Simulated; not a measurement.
## Ga2O3: geometry relaxation (part 1 of 3)

Ga2O3 (P1, 40 atoms in the cell), computed with DFT PBEsol, scalar-relativistic, plane waves, PAW, no spin polarisation.

The structure derives from a Materials Project entry. It belongs to a series of runs on one base structure; here: the perfect supercell shaken and relaxed.

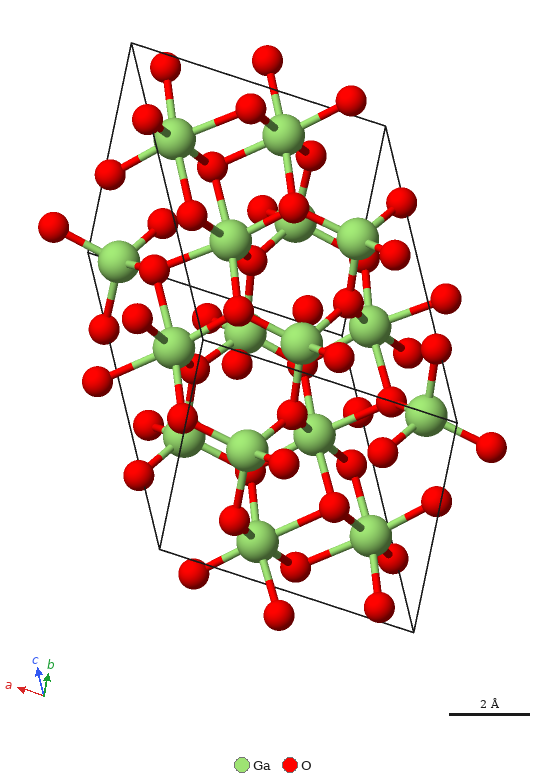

Fig. 1: The structure as given in the input (ball-and-stick view of the cell of the calculation, seen at an oblique angle; bonded neighbours outside the cell are drawn too). An atom can appear more than once, as a periodic image. Near neighbours in the periodic cell (some may lie outside the picture): Ga has 6 O at 1.85 to 2.15 Å; Ga has 4 O at 1.65 to 1.97 Å; O has 3 Ga at 1.65 to 2.03 Å; O has 4 Ga at 1.86 to 2.15 Å.

Input:
```yaml
crystal:
  lattice:
    - [4.7582719443, -1.5236598588, 5.647788817]
    - [6.1387134722, 4.5709795765, 0.0036360899]
    - [-1.3804415279, 6.0946394354, 5.6441527271]
  atoms:
    - { symbol: Ga, position: [0.846682907, 0.8320487796, 0.8380297923] }
    - { symbol: Ga, position: [0.1057166708, 0.5847933694, 0.5882273354] }
    - { symbol: Ga, position: [0.6055392398, 0.0799666592, 0.0799300197] }
    - { symbol: Ga, position: [0.3520360008, 0.3286212734, 0.3354730257] }
    - { symbol: Ga, position: [0.8975382725, 0.414594713, 0.4142725917] }
    - { symbol: Ga, position: [0.1533735948, 0.1744226541, 0.1590257798] }
    - { symbol: Ga, position: [0.6469772794, 0.6703805078, 0.665884881] }
    - { symbol: Ga, position: [0.4112731542, 0.9173093497, 0.9122566444] }
    - { symbol: Ga, position: [0.0373392905, 0.7844816205, 0.1665223194] }
    - { symbol: Ga, position: [0.2945809225, 0.5321382632, 0.9264452826] }
    - { symbol: Ga, position: [0.79170627, 0.0327625262, 0.415420214] }
    - { symbol: Ga, position: [0.5266447637, 0.2905976023, 0.6567954427] }
    - { symbol: Ga, position: [0.7125530713, 0.4716639513, 0.0802483411] }
    - { symbol: Ga, position: [0.9608646082, 0.2084189805, 0.8322819826] }
    - { symbol: Ga, position: [0.4684579759, 0.7181261142, 0.3353892204] }
    - { symbol: Ga, position: [0.2219337976, 0.9690919481, 0.5794227759] }
    - { symbol: O, position: [1.0081873417, -0.0049961873, 0.742642592] }
    - { symbol: O, position: [0.2479791332, 0.7674467899, 0.4980249623] }
    - { symbol: O, position: [0.7522382047, 0.253697267, 0.9877858128] }
    - { symbol: O, position: [0.4985674969, 0.508408228, 0.2354016079] }
    - { symbol: O, position: [0.7620884965, 0.2416655099, 0.5032960469] }
    - { symbol: O, position: [0.0069122846, 0.9857662279, 0.256990468] }
    - { symbol: O, position: [0.5079067516, 0.4978918781, 0.7589628753] }
    - { symbol: O, position: [0.246842375, 0.7469536456, 0.0093196675] }
    - { symbol: O, position: [0.0866833219, 0.5706776793, 0.3496140376] }
    - { symbol: O, position: [0.3369258057, 0.3149809789, 0.1050109171] }
    - { symbol: O, position: [0.8413188337, 0.8055992807, 0.5998306324] }
    - { symbol: O, position: [0.5841537379, 0.0659352558, 0.8478779393] }
    - { symbol: O, position: [0.6565185597, 0.6881283636, 0.8981308612] }
    - { symbol: O, position: [0.9102173823, 0.4379332121, 0.657120537] }
    - { symbol: O, position: [0.4115187284, 0.9368381733, 0.1496138864] }
    - { symbol: O, position: [0.1645451062, 0.1794199474, 0.3921415593] }
    - { symbol: O, position: [0.4340371672, 0.8962850478, 0.6761163923] }
    - { symbol: O, position: [0.6797672271, 0.6540089673, 0.4301274675] }
    - { symbol: O, position: [0.1781145895, 0.1427756291, 0.934103094] }
    - { symbol: O, position: [0.9291140412, 0.4035708373, 0.1762022277] }
    - { symbol: O, position: [0.3334147726, 0.3356229695, 0.5727611463] }
    - { symbol: O, position: [0.5699277164, 0.0967965194, 0.3171756423] }
    - { symbol: O, position: [0.0651184809, 0.5979099931, 0.8213241156] }
    - { symbol: O, position: [0.8217396466, 0.8568202021, 0.0683031155] }
basis:
  ecutwfc: 420
  xc_grid: 2
kpoints:
  mp_grid: { grid: [2, 2, 2], shift: [0.5, 0.5, 0.5] }
hamiltonian:
  xc: pbesol
scf:
  occupations: { method: gaussian, width: 0.02 }
output:
  forces: true
  stress: false
  eigenvalues: true
relax:
  adjacent_minimum: "off"
  f_tol: 0.03
  max_steps: 25
```

Command:
```bash
dft run input.yaml --threads 8 --pin off --max-ram 16384MiB --backend cpu --events-out ev --progress --plain --runs-dir out
```

Log:
```
Engine: dft, aarch64-unknown-linux-gnu
Pseudopotentials: kind: paw
Pseudopotential: Ga, paw, valence charge 13, recommended cutoff 420 eV (normal), Ga.paw
Pseudopotential: O, paw, valence charge 6, recommended cutoff 420 eV (normal), O.paw
Functional definition: PBEsol
  exchange = pbesol_x
  correlation = pbesol_c
Crystal: 40 atoms, lattice volume = 422.393 Å³
Basis set: ecut = 420 eV, 8239 PW (Γ), exchange–correlation on 108×108×120 points (8 copies of the dense FFT grid, shifted against one another)
Bands: 216, of which v1, the nominal top of the filled ones, is band 176 counted from 1 (175 counted from 0)
Symmetry: 1 space group operations
Space group: P1 (ITA 1), of the structure as read, at distance tolerance 7.5e-5 Å
k-points: 4 of 8 (time reversal used)
Non-local potential: Ga, projectors of the file, l = 0: 2, l = 1: 2, l = 2: 3, l = 3: 1
Non-local potential: O, projectors of the file, l = 0: 2, l = 1: 2, l = 2: 1
PAW form: soft (Blöchl's): semilocal exchange-correlation on the pseudo side does not see the compensation charge
PAW frozen core: Ga, regenerated for the run's functional, and the local potential with it (the file was generated under x = pbe(κ = 0.804, μ = 0.2195149727645171), c = pbe(β = 0.06672455060314922))
PAW frozen core: O, regenerated for the run's functional, and the local potential with it (the file was generated under x = pbe(κ = 0.804, μ = 0.2195149727645171), c = pbe(β = 0.06672455060314922))
PAW one-centre angular grid: Ga, 590 points (default); XC on 64 Gauss nodes
PAW one-centre angular grid: O, 110 points (default); XC on 64 Gauss nodes
Initial density: superposition of atomic densities (neutral atoms: chi_scale 0, normalization atom), corrected by the library's trained network
Initial wavefunctions: pseudopotential atomic-orbital guess
Functional: x = pbesol(κ = 0.804, μ = 0.12345679012345678), c = pbesol(β = 0.046)
SCF iter   1: F=—  HF=-73365.923443 eV  |F-HF|=—  |Δ(HF+E_count)|=         —  Δρ=1.64e-2  dr2=8.77e-1  ethr=1.77e-3  ⟨swp⟩=6.0  Hψ=3211  notcnv=0  defer=2
preconditioner: auto → Resta (q_TF=auto, 2.647 Å⁻¹)  ε∞=4.7  [insulator: Δε(μ)=2.947 eV  Ē_g=17.509 eV  σ=0.020 eV  W_gap=1.00  n_scr=130 (ndim 8)  ℏωp=33.9 eV  f_vac=0.015  D(μ)=0.00/eV (n_scr^D=0)  ε∞_Penn≈4.7]
SCF iter   2: F=—  HF=-73365.669833 eV  |F-HF|=—  |Δ(HF+E_count)|=   2.54e-1  Δρ=2.17e-3  dr2=1.13e-2  ethr=2.49e-4  ⟨swp⟩=2.0  Hψ=1263  notcnv=0  defer=134
SCF iter   3: F=—  HF=-73365.670588 eV  |F-HF|=—  |Δ(HF+E_count)|=   7.55e-4  Δρ=1.13e-3  dr2=3.68e-3  ethr=3.21e-6  ⟨swp⟩=3.0  Hψ=1699  notcnv=0  defer=134
SCF iter   4: F=—  HF=-73365.671306 eV  |F-HF|=—  |Δ(HF+E_count)|=   7.18e-4  Δρ=4.97e-4  dr2=8.34e-4  ethr=1.05e-6  ⟨swp⟩=2.0  Hψ=1236  notcnv=0  defer=134
SCF iter   5: F=—  HF=-73365.671082 eV  |F-HF|=—  |Δ(HF+E_count)|=   2.24e-4  Δρ=1.15e-4  dr2=5.11e-5  ethr=2.37e-7  ⟨swp⟩=2.0  Hψ=1346  notcnv=0  defer=134
SCF iter   6: F=-73365.671121 eV  HF=-73365.671129 eV  |F-HF|=7.35e-6  |Δ(HF+E_count)|=   4.66e-5  Δρ=5.35e-5  dr2=8.93e-6  ethr=6.39e-9  ⟨swp⟩=10.2  Hψ=3915  notcnv=0
SCF 1 converged in 6 iterations: F = -73365.671121 eV  dr2 = 8.93e-6
  greatest PAW one-centre occupation: 0.998 electrons in one spin orbital (limit 2), on the Ga atom at site 7 (counted from 0), in its partial waves of l = 2
relax step   1: F+E_penalty+E_count = -73365.67112133 eV  Δ(F+E_penalty+E_count) = +0.000e0 eV  max|allowed force component| = 5.610e0 eV/Å  Δτ_max = 0.0000 Å  (6 SCF iters, dr2 threshold 2.25e-5 eV, accepted)
Initial density: handed on by an earlier stage of this run
Initial wavefunctions: those handed on with the density
iter 1 solved again at ethr=4.85e-5 eV; its pass at ethr=3.10e-3 eV (dr2=1.71e-1 eV) is discarded
SCF iter   1: F=—  HF=-73366.834667 eV  |F-HF|=—  |Δ(HF+E_count)|=         —  Δρ=1.13e-2  dr2=1.72e-1  ethr=4.85e-5  ⟨swp⟩=2.0  Hψ=2378  notcnv=0  defer=135
preconditioner: auto → Resta (q_TF=auto, 2.647 Å⁻¹)  ε∞=4.7  [insulator: Δε(μ)=3.152 eV  Ē_g=17.596 eV  σ=0.020 eV  W_gap=1.00  n_scr=130 (ndim 8)  ℏωp=33.9 eV  f_vac=0.011  D(μ)=0.00/eV (n_scr^D=0)  ε∞_Penn≈4.7]
SCF iter   2: F=—  HF=-73366.789734 eV  |F-HF|=—  |Δ(HF+E_count)|=   4.49e-2  Δρ=5.53e-3  dr2=4.17e-2  ethr=4.85e-5  ⟨swp⟩=3.0  Hψ=1364  notcnv=0  defer=135
SCF iter   3: F=—  HF=-73366.782382 eV  |F-HF|=—  |Δ(HF+E_count)|=   7.35e-3  Δρ=1.42e-3  dr2=6.36e-3  ethr=1.18e-5  ⟨swp⟩=2.0  Hψ=1362  notcnv=0  defer=135
SCF iter   4: F=—  HF=-73366.781482 eV  |F-HF|=—  |Δ(HF+E_count)|=   9.00e-4  Δρ=3.31e-4  dr2=6.64e-4  ethr=1.81e-6  ⟨swp⟩=2.0  Hψ=1448  notcnv=0  defer=135
SCF iter   5: F=—  HF=-73366.781511 eV  |F-HF|=—  |Δ(HF+E_count)|=   2.92e-5  Δρ=1.77e-4  dr2=1.12e-4  ethr=1.89e-7  ⟨swp⟩=2.0  Hψ=1051  notcnv=0  defer=135
SCF iter   6: F=-73366.781479 eV  HF=-73366.781482 eV  |F-HF|=3.07e-6  |Δ(HF+E_count)|=   2.84e-5  Δρ=4.85e-5  dr2=1.25e-5  ethr=2.84e-8  ⟨swp⟩=9.5  Hψ=4130  notcnv=0
SCF 2 converged in 6 iterations: F = -73366.781479 eV  dr2 = 1.25e-5
relax step   2: F+E_penalty+E_count = -73366.78147942 eV  Δ(F+E_penalty+E_count) = -1.110e0 eV  max|allowed force component| = 2.984e0 eV/Å  Δτ_max = 0.0734 Å  (6 SCF iters, dr2 threshold 1.00e-4 eV, accepted)
SCF iter   1: F=—  HF=-73367.440072 eV  |F-HF|=—  |Δ(HF+E_count)|=         —  Δρ=1.49e-2  dr2=3.50e-1  ethr=4.90e-4  ⟨swp⟩=4.0  Hψ=2046  notcnv=0  defer=130
preconditioner: auto → Resta (q_TF=auto, 2.647 Å⁻¹)  ε∞=4.7  [insulator: Δε(μ)=3.168 eV  Ē_g=17.607 eV  σ=0.020 eV  W_gap=1.00  n_scr=130 (ndim 8)  ℏωp=33.9 eV  f_vac=0.011  D(μ)=0.00/eV (n_scr^D=0)  ε∞_Penn≈4.7]
SCF iter   2: F=—  HF=-73367.335813 eV  |F-HF|=—  |Δ(HF+E_count)|=   1.04e-1  Δρ=7.00e-3  dr2=7.57e-2  ethr=9.96e-5  ⟨swp⟩=2.0  Hψ=1629  notcnv=0  defer=133
SCF iter   3: F=—  HF=-73367.322304 eV  |F-HF|=—  |Δ(HF+E_count)|=   1.35e-2  Δρ=1.81e-3  dr2=1.01e-2  ethr=2.15e-5  ⟨swp⟩=2.0  Hψ=1375  notcnv=0  defer=133
SCF iter   4: F=—  HF=-73367.321380 eV  |F-HF|=—  |Δ(HF+E_count)|=   9.24e-4  Δρ=3.82e-4  dr2=6.12e-4  ethr=2.88e-6  ⟨swp⟩=2.0  Hψ=1415  notcnv=0  defer=133
SCF iter   5: F=—  HF=-73367.321979 eV  |F-HF|=—  |Δ(HF+E_count)|=   5.99e-4  Δρ=1.76e-4  dr2=1.08e-4  ethr=1.74e-7  ⟨swp⟩=2.0  Hψ=1431  notcnv=0  defer=133
SCF iter   6: F=-73367.321950 eV  HF=-73367.321956 eV  |F-HF|=6.15e-6  |Δ(HF+E_count)|=   2.24e-5  Δρ=5.72e-5  dr2=1.58e-5  ethr=2.84e-8  ⟨swp⟩=8.8  Hψ=4222  notcnv=0
SCF 3 converged in 6 iterations: F = -73367.321950 eV  dr2 = 1.58e-5
  greatest PAW one-centre occupation: 0.998 electrons in one spin orbital (limit 2), on the Ga atom at site 1 (counted from 0), in its partial waves of l = 2
relax step   3: F+E_penalty+E_count = -73367.32195027 eV  Δ(F+E_penalty+E_count) = -5.405e-1 eV  max|allowed force component| = 4.029e-2 eV/Å  Δτ_max = 0.1031 Å  (6 SCF iters, dr2 threshold 1.00e-4 eV, accepted)
iter 1 solved again at ethr=4.49e-9 eV; its pass at ethr=3.10e-3 eV (dr2=1.58e-5 eV) is discarded
SCF iter   1: F=—  HF=-73367.321921 eV  |F-HF|=—  |Δ(HF+E_count)|=         —  Δρ=5.73e-5  dr2=1.58e-5  ethr=4.49e-9  ⟨swp⟩=1.0  Hψ=2024  notcnv=0
preconditioner: auto → Resta (q_TF=auto, 2.647 Å⁻¹)  ε∞=4.7  [insulator: Δε(μ)=3.175 eV  Ē_g=17.591 eV  σ=0.020 eV  W_gap=1.00  n_scr=130 (ndim 8)  ℏωp=33.9 eV  f_vac=0.011  D(μ)=0.00/eV (n_scr^D=0)  ε∞_Penn≈4.7]
SCF iter   2: F=—  HF=-73367.321956 eV  |F-HF|=—  |Δ(HF+E_count)|=   3.50e-5  Δρ=2.92e-5  dr2=5.04e-6  ethr=4.49e-9  ⟨swp⟩=3.0  Hψ=1435  notcnv=0
SCF iter   3: F=—  HF=-73367.321956 eV  |F-HF|=—  |Δ(HF+E_count)|=   5.77e-7  Δρ=1.73e-5  dr2=1.95e-6  ethr=1.43e-9  ⟨swp⟩=3.0  Hψ=1485  notcnv=0
SCF iter   4: F=-73367.321957 eV  HF=-73367.321957 eV  |F-HF|=5.17e-8  |Δ(HF+E_count)|=   2.13e-7  Δρ=5.11e-6  dr2=9.43e-8  ethr=2.84e-11  ⟨swp⟩=4.0  Hψ=3399  notcnv=0
SCF 4 converged in 4 iterations: F = -73367.321957 eV  dr2 = 9.43e-8
relax step   4: F+E_penalty+E_count = -73367.32195663 eV  Δ(F+E_penalty+E_count) = -6.359e-6 eV  max|allowed force component| = 4.033e-2 eV/Å  Δτ_max = 0.0000 Å  (4 SCF iters, accepted)
SCF iter   1: F=—  HF=-73367.323148 eV  |F-HF|=—  |Δ(HF+E_count)|=         —  Δρ=1.23e-3  dr2=1.90e-3  ethr=9.17e-6  ⟨swp⟩=2.0  Hψ=1762  notcnv=0  defer=130
preconditioner: auto → Resta (q_TF=auto, 2.647 Å⁻¹)  ε∞=4.7  [insulator: Δε(μ)=3.172 eV  Ē_g=17.590 eV  σ=0.020 eV  W_gap=1.00  n_scr=130 (ndim 8)  ℏωp=33.9 eV  f_vac=0.011  D(μ)=0.00/eV (n_scr^D=0)  ε∞_Penn≈4.7]
SCF iter   2: F=—  HF=-73367.322656 eV  |F-HF|=—  |Δ(HF+E_count)|=   4.93e-4  Δρ=5.96e-4  dr2=4.52e-4  ethr=5.39e-7  ⟨swp⟩=2.0  Hψ=1316  notcnv=0  defer=130
SCF iter   3: F=—  HF=-73367.322585 eV  |F-HF|=—  |Δ(HF+E_count)|=   7.06e-5  Δρ=1.10e-4  dr2=3.95e-5  ethr=1.28e-7  ⟨swp⟩=2.0  Hψ=1326  notcnv=0  defer=130
SCF iter   4: F=—  HF=-73367.323063 eV  |F-HF|=—  |Δ(HF+E_count)|=   4.78e-4  Δρ=3.74e-5  dr2=5.94e-6  ethr=1.12e-8  ⟨swp⟩=2.0  Hψ=1386  notcnv=0  defer=130
SCF iter   5: F=—  HF=-73367.323064 eV  |F-HF|=—  |Δ(HF+E_count)|=   5.84e-7  Δρ=1.40e-5  dr2=8.03e-7  ethr=1.69e-9  ⟨swp⟩=2.0  Hψ=1019  notcnv=0  defer=130
SCF iter   6: F=—  HF=-73367.323064 eV  |F-HF|=—  |Δ(HF+E_count)|=   6.18e-8  Δρ=5.65e-6  dr2=1.26e-7  ethr=2.28e-10  ⟨swp⟩=2.0  Hψ=1428  notcnv=0  defer=130
SCF iter   7: F=-73367.323064 eV  HF=-73367.323064 eV  |F-HF|=5.09e-10  |Δ(HF+E_count)|=   1.61e-8  Δρ=1.45e-6  dr2=1.06e-8  ethr=2.84e-11  ⟨swp⟩=8.8  Hψ=3130  notcnv=0
SCF 5 converged in 7 iterations: F = -73367.323064 eV  dr2 = 1.06e-8
relax step   5: F+E_penalty+E_count = -73367.32306351 eV  Δ(F+E_penalty+E_count) = -1.107e-3 eV  max|allowed force component| = 1.471e-3 eV/Å  Δτ_max = 0.0087 Å  (7 SCF iters, accepted)
```

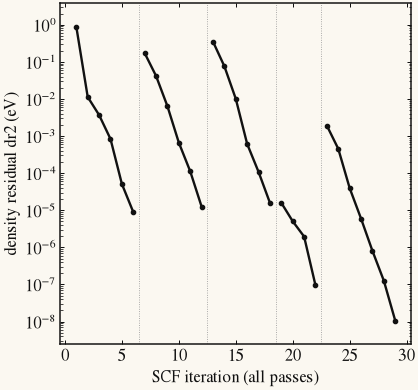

Fig. 2: Convergence of the self-consistent field: density residual dr2 against the SCF iteration. The dotted lines part the SCF passes of the relaxation: geometry steps, rejected trials and re-solves on a re-selected basis. The 5 passes take 4 to 7 iterations each, 29 in all.

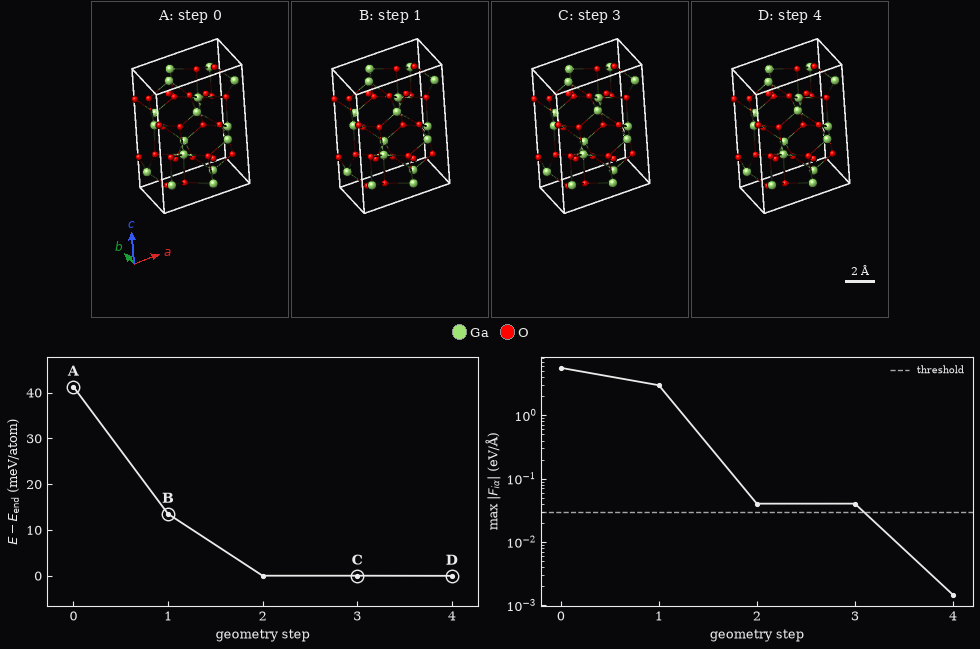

Fig. 3: Frames of the relaxation (ball-and-stick view of the cell of the calculation, seen slightly off an axis) above the curves, on which the letters mark them (the first geometry is step 0 here and step 1 in the log).

Timing: the PBEsol relaxation behind this (40 atoms in its input) took 83 s of wall time on 8 threads of Arm Neoverse N1, with a peak memory of 2 GiB. The host was shared with other jobs. The program was a development build.
